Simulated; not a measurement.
# The series with 44 electrons, Ru to Hs⁶⁴⁺

Aim: how levels and radii change as the nucleus grows at a fixed number of electrons, each ion in its NIST ground configuration.

Method: scalar-relativistic Kohn-Sham, r2SCAN, spin-polarised, spherical densities, finite nucleus; open shells are filled with parallel spins first. Code: a radial shooting solver on a logarithmic mesh, Libxc functionals.

## 1. The system

| Item | Value |
| --- | --- |
| electrons | 44 |
| ions | Ru, Te⁸⁺, Nd¹⁶⁺, Er²⁴⁺, Os³²⁺, Po⁴⁰⁺, U⁴⁸⁺, Fm⁵⁶⁺, Hs⁶⁴⁺ |
| configuration | NIST ground configuration of each |

## 2. Ru, [Kr] 4d7 5s1

Settings of this run:

```text
Z 44
configuration [Kr] 4d7 5s1
relativity scalar-relativistic
functional r2scan,r2scan
spin polarised
nucleus finite rms 4.4809 fm
c 137.035999084
```

## 3. Te⁸⁺, [Kr] 4d8

Settings of this run:

```text
Z 52
configuration [Kr] 4d8
relativity scalar-relativistic
functional r2scan,r2scan
spin polarised
nucleus finite rms 4.7423 fm
c 137.035999084
```

## 4. Nd¹⁶⁺, [Kr] 4d8

Settings of this run:

```text
Z 60
configuration [Kr] 4d8
relativity scalar-relativistic
functional r2scan,r2scan
spin polarised
nucleus finite rms 4.9123 fm
c 137.035999084
```

## 5. Er²⁴⁺, [Kr] 4d8

Settings of this run:

```text
Z 68
configuration [Kr] 4d8
relativity scalar-relativistic
functional r2scan,r2scan
spin polarised
nucleus finite rms 5.2516 fm
c 137.035999084
```

## 6. Os³²⁺, [Kr] 4d8

Settings of this run:

```text
Z 76
configuration [Kr] 4d8
relativity scalar-relativistic
functional r2scan,r2scan
spin polarised
nucleus finite rms 5.4126 fm
c 137.035999084
```

## 7. Po⁴⁰⁺, [Kr] 4d8

Settings of this run:

```text
Z 84
configuration [Kr] 4d8
relativity scalar-relativistic
functional r2scan,r2scan
spin polarised
nucleus finite rms 5.5628 fm
c 137.035999084
```

## 8. U⁴⁸⁺, [Kr] 4d8

Settings of this run:

```text
Z 92
configuration [Kr] 4d8
relativity scalar-relativistic
functional r2scan,r2scan
spin polarised
nucleus finite rms 5.8571 fm
c 137.035999084
```

## 9. Fm⁵⁶⁺, [Kr] 4d8

Settings of this run:

```text
Z 100
configuration [Kr] 4d8
relativity scalar-relativistic
functional r2scan,r2scan
spin polarised
nucleus finite rms 5.8852 fm
c 137.035999084
```

## 10. Hs⁶⁴⁺, [Kr] 4d8

Settings of this run:

```text
Z 108
configuration [Kr] 4d8
relativity scalar-relativistic
functional r2scan,r2scan
spin polarised
nucleus finite rms 5.9666 fm
c 137.035999084
```

What does the calculation give? Wanted: for each run, ion; E; ε(4s down); ε(4p up); ε(4p down); ε(4d up); ε(4d down); <r>(4d down).

**Answer**, as computed:

```tsv
ion	E (hartree)	ε(4s down) (eV)	ε(4p up) (eV)	ε(4p down) (eV)	ε(4d up) (eV)	ε(4d down) (eV)	<r>(4d down) (bohr)
Ru	-4531.39370	-76.968	-48.739	-46.130	-6.282	-3.457	1.729
Te⁸⁺	-6777.11102	-287.48	-238.27	-235.28	-160.59	-157.67	0.9007
Nd¹⁶⁺	-9538.0556	-639.02	-561.56	-557.44	-444.54	-440.47	0.6474
Er²⁴⁺	-12839.4674	-1121.0	-1004.7	-999.53	-843.37	-838.20	0.5108
Os³²⁺	-16716.4905	-1739.2	-1568.4	-1562.2	-1355.4	-1349.1	0.4230
Po⁴⁰⁺	-21215.6159	-2504.1	-2255.5	-2248.2	-1980.7	-1973.4	0.3612
U⁴⁸⁺	-26398.4029	-3431.0	-3070.0	-3061.7	-2720.2	-2711.7	0.3151
Fm⁵⁶⁺	-32351.4590	-4541.6	-4017.0	-4007.6	-3575.1	-3565.5	0.2792
Hs⁶⁴⁺	-39193.7148	-5867.3	-5102.6	-5092.1	-4546.9	-4536.2	0.2505
```

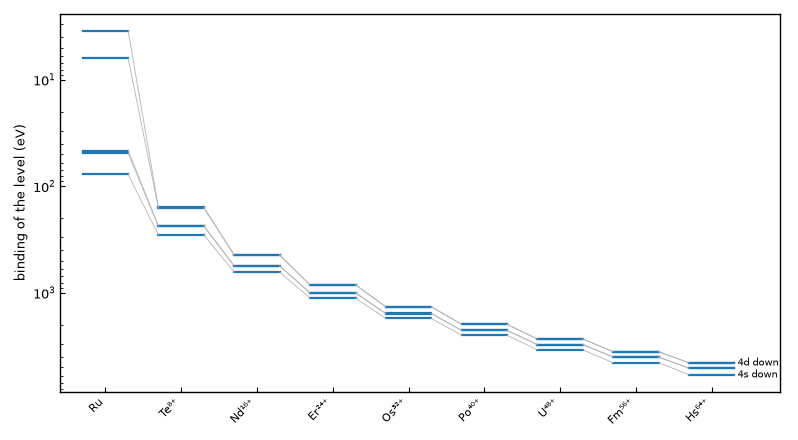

The outer levels along the series, on a logarithmic scale; empty levels red.

In words: Between Ru and Hs⁶⁴⁺, 4d down binds 1312 times more strongly and its mean radius falls by a factor 6.90. The order of these tabulated levels, which need not hold every outer shell, does not change along the series.

Time and hardware: 9 timed runs behind this took 0.14 to 0.19 s of wall time each (median 0.15 s), on one thread (processor not recorded).
